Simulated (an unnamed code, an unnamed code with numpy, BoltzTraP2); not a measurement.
# BP: band edges, effective masses and transport, part 3 of 3

How do electrons and holes move in BP? Find the band edges, their curvature and the transport coefficients against doping.

unnamed code; DFT LDA, scalar-relativistic, plane waves, PAW.

So far, gap on the ground-state mesh (eV): step 2 (a first look on a coarse mesh) 0.908; step 3 (relaxing cell and atoms, k-mesh 12×12×6, smearing width 0.02 eV) 0.785; step 6 (k-mesh 12×12×6, smearing width 0.01 eV, other band count) 0.785. Also hole density-of-states mass at 300 K (m_e): step 7 (transport from the interpolated bands) 0.749.

## Step 8: The same bands in BoltzTraP2 (continued)

Resolved: 1.6 or more steps of the interpolation mesh to the thermal or Fermi wavevector, and some 400 points in the thermal shell; interpolated between the rows of .condtens and .halltens to the stated doping; y agrees with x. Transport, by row:

```tsv
T (K)	doping (cm^-3, + holes)	mu - E_VBM (eV)	S x (uV/K)	S z (uV/K)	sigma/tau x (1/(Ω m s))	sigma/tau z (1/(Ω m s))	kappa_e/tau x (W/(m K s))	kappa_e/tau z (W/(m K s))	R_H xyz, B along z (cm³/C)	resolved by the mesh
300	-1.00e21	1.234	-42.4	-20.3	8.79e19	7.35e19	5.84e14	5.39e14	-0.00335	no
300	-3.00e20	1.059	-71	-33.7	2.01e19	3.18e19	1.69e14	2.41e14	-0.0192	no
300	-1.00e20	0.9185	-80.9	-68	6.36e18	1.11e19	4.31e13	7.97e13	-0.0619	no
300	-3.00e19	0.8377	-148.7	-152.9	1.84e18	3.42e18	1.22e13	2.02e13	-0.215	no
300	-1.00e19	0.7929	-223.4	-232.2	6.27e17	1.12e18	3.97e12	6.62e12	-0.644	no
300	-1.00e18	0.7254	-410.5	-428	6.44e16	1.09e17	3.92e11	6.03e11	-6.37	no
300	1.00e18	0.0705	459.6	450	7.03e16	4.82e16	3.69e11	2.73e11	7.77	no
300	1.00e19	0.0056	262.9	258.1	7.18e17	4.80e17	3.82e12	2.70e12	0.77	no
300	3.00e19	-0.0341	172.4	171.9	2.20e18	1.44e18	1.21e13	8.27e12	0.254	no
300	1.00e20	-0.1007	91.8	92.5	6.88e18	4.62e18	4.77e13	3.00e13	0.0801	no
300	3.00e20	-0.2145	43.3	50.7	2.00e19	1.30e19	1.41e14	9.07e13	0.0265	no
300	1.00e21	-0.4611	23.2	33	5.96e19	4.00e19	4.25e14	3.13e14	0.00754	yes
550	-1.00e21	1.226	-79.9	-47.4	8.48e19	7.23e19	1.09e15	9.42e14	-0.00346	yes
550	-3.00e20	1.041	-117.1	-76.8	2.13e19	3.04e19	3.41e14	3.94e14	-0.0172	no
550	-1.00e20	0.9048	-148.4	-129.7	6.50e18	1.10e19	9.48e13	1.31e14	-0.06	no
550	-3.00e19	0.8093	-227.9	-216	1.90e18	3.38e18	2.52e13	3.61e13	-0.207	yes
550	-1.00e19	0.7453	-313.7	-305.9	6.33e17	1.12e18	8.14e12	1.17e13	-0.626	yes
550	-1.00e18	0.6306	-507.4	-502.2	6.34e16	1.12e17	8.10e11	1.15e12	-6.27	yes
550	1.00e18	0.1736	530.8	528.5	7.04e16	4.67e16	6.99e11	4.80e11	7.82	yes
550	1.00e19	0.0607	333.8	332.3	7.04e17	4.66e17	7.02e12	4.71e12	0.782	yes
550	3.00e19	5.00e-4	242.2	241.5	2.11e18	1.39e18	2.16e13	1.43e13	0.261	yes
550	1.00e20	-0.0842	151.3	150.5	6.86e18	4.52e18	7.55e13	5.01e13	0.0795	no
550	3.00e20	-0.2068	84.4	86.1	1.97e19	1.29e19	2.37e14	1.58e14	0.0265	yes
550	1.00e21	-0.4546	43.5	57.1	5.86e19	4.14e19	7.69e14	5.85e14	0.00746	yes
800	-1.00e21	1.211	-112.2	-71.9	8.42e19	7.01e19	1.60e15	1.30e15	-0.00339	yes
800	-3.00e20	1.016	-164.5	-113.4	2.22e19	2.83e19	5.07e14	5.08e14	-0.0156	yes
800	-1.00e20	0.8775	-215.6	-176	6.83e18	1.05e19	1.63e14	1.76e14	-0.0546	no
800	-3.00e19	0.7654	-299.5	-266.9	1.99e18	3.23e18	4.62e13	5.14e13	-0.191	yes
800	-1.00e19	0.6806	-387.4	-357.8	6.60e17	1.08e18	1.55e13	1.72e13	-0.579	yes
800	-1.00e18	0.5203	-527.9	-530.7	7.08e16	1.14e17	5.67e12	4.42e12	-4.95	yes
800	1.00e18	0.2901	527.3	463.2	7.36e16	5.11e16	5.00e12	6.71e12	6.92	yes
800	1.00e19	0.1309	380.9	380.8	6.85e17	4.53e17	1.04e13	7.57e12	0.787	yes
800	3.00e19	0.0485	288.9	289.8	2.05e18	1.35e18	3.03e13	2.12e13	0.263	yes
800	1.00e20	-0.0573	192.9	194.6	6.71e18	4.43e18	1.03e14	7.25e13	0.0793	yes
800	3.00e20	-0.1931	117.4	122	1.94e19	1.28e19	3.23e14	2.33e14	0.0263	yes
800	1.00e21	-0.4451	62.8	80.6	5.79e19	4.23e19	1.08e15	8.55e14	0.00743	yes
```

Where its mesh resolves the carriers it lies within 2 µV/K of the own sums, in the mean over directions.

## Step 9: Transport again, with the gap or the interpolation changed

Another number of star functions tests whether the interpolation has settled.

This step: DFT LDA, scalar-relativistic, plane waves, PAW (unnamed code with numpy post-processing).

Numbers from this step:

| Quantity | Value |
| --- | --- |
| hole density-of-states mass at 300 K | 0.753 m_e, all valleys |
| electron density-of-states mass at 300 K | 0.543 m_e, all valleys; rough where light |

Mean of the diagonal. Seebeck coefficient against n-type doping:

```tsv
n-type doping (cm^-3)	300 K (μV/K)	600 K (μV/K)	900 K (μV/K)
1.0e17	-616	-669	-151
1.0e18	-418	-520	-446
3.0e18	-326	-427	-480
1.0e19	-228	-325	-400
3.0e19	-148	-238	-312
1.0e20	-80.2	-155	-224
3.0e20	-54.6	-112	-163
1.0e21	-39.9	-76.7	-110
```

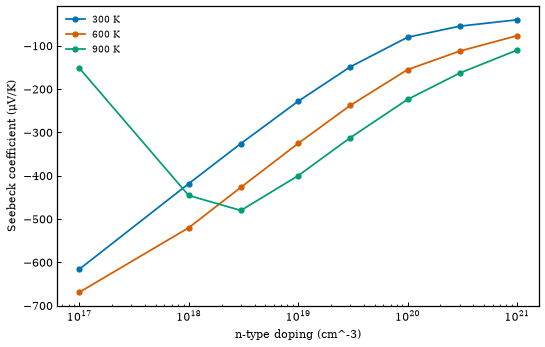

Seebeck coefficient against n-type doping.

Mean of the diagonal. Seebeck coefficient against p-type doping:

```tsv
p-type doping (cm^-3)	300 K (μV/K)	600 K (μV/K)	900 K (μV/K)
1.0e17	650	659	-31.1
1.0e18	452	540	353
3.0e18	358	447	459
1.0e19	258	344	394
3.0e19	171	253	305
1.0e20	93.7	161	209
3.0e20	48.7	93.1	132
1.0e21	25.1	51.2	76.3
```

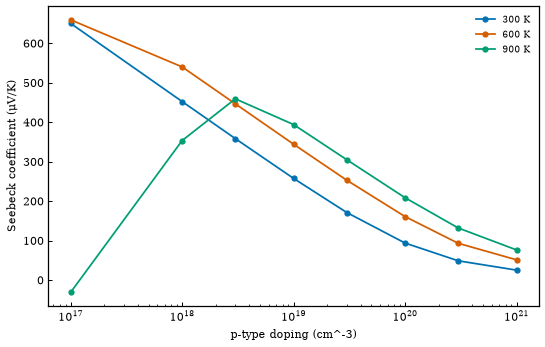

Seebeck coefficient against p-type doping.

The hot, lightly doped rows show conduction by both carriers. Its onset is set by the gap, which a semilocal level does not get right.

Settings: bands on 24×24×12 points, 6120 star functions (12 a point), sums on 144×144×77; no shift of the gap.

For p-type 1e18 cm⁻³ at 900 K the Seebeck coefficient goes from 354 to 353 µV/K.

## Step 10: Outcome

| Property | Result |
| --- | --- |
| gap | 0.785 eV, indirect |
| valence-band maximum | Γ |
| conduction-band minimum | K |
| electron masses (mₑ) | 0.244, 0.419, 0.419 |
| electron valleys | 2 |
| hole masses along [100], from the top branch down (mₑ) | 0.588, 0.214 |
| hole masses along [001], from the top branch down (mₑ) | 0.579, 0.579 |
| Seebeck coefficient at 300 K, n-type 1e19 cm⁻³ (x, y, z) | -226, -226, -230 µV/K |
| Seebeck coefficient at 300 K, p-type 1e19 cm⁻³ (x, y, z) | 259, 259, 256 µV/K |

What this shows: BP has an indirect gap of 0.79 eV at this level, from Γ to K, with conductivity masses of 0.34 mₑ (from the curvature) for electrons and 0.45 mₑ (thermal average) for holes. The conduction valley is anisotropic: its heaviest mass is 1.7 times its lightest. The valence top is 2-fold degenerate, so holes have several branches whose masses depend on direction. At 1e20 cm⁻³ and 300 K the power factor over τ is about equal for electrons and holes. At low doping and high temperature, carriers excited across this gap cut the Seebeck coefficient and raise the Lorenz number. BoltzTraP2 and the finer own interpolation differ by 1 µV/K in the median over 1 shared points, 1 at most. Between 1e17 and 1e18 cm⁻³ the Seebeck coefficient of holes falls by 198 µV/K, the (k/e) ln 10 = 198 µV/K a decade of a non-degenerate gas. The Lorenz number goes from 1.82 there (1.86 for one parabolic band at constant τ) to 2.46 at 1e21 cm⁻³, near the degenerate limit of 2.44, in 1e-8 V²/K². Semilocal functionals usually give gaps that are too small, and light masses that are too light along with them.

Wall times in the study that this comes from, which may hold more runs than are used here (LDA, BP, 4 atoms), all on 2 threads of Intel Xeon Platinum 8259CL at 2.50GHz (Skylake/Cascade Lake), shared host:

| program | run | k-mesh | cutoff | dense mesh | wall time |
| --- | --- | --- | --- | --- | --- |
| unnamed code | cell relaxation | 12×12×6 | 420 eV | – | 4.7 s |
| unnamed code | SCF, dense-mesh levels and bands, from a saved state | 12×12×6 | 420 eV | 24×24×12 | 11 s |
| BoltzTraP2 | BoltzTraP2 interpolation and integration | – | – | 24×24×12 | 9.9 s |

[Launcher and loader lines and one remark on files are left out of these logs.]

[Logs are printed without paths, hosts, clocks, repeated set-up lines and the standing remarks that a program may print on its own settings, such as how far it seeks lower states.]

[Hosts, paths, dates, database ids (printed as entryN), source tags and the programs' standing remarks are cut or masked in the printed files.]
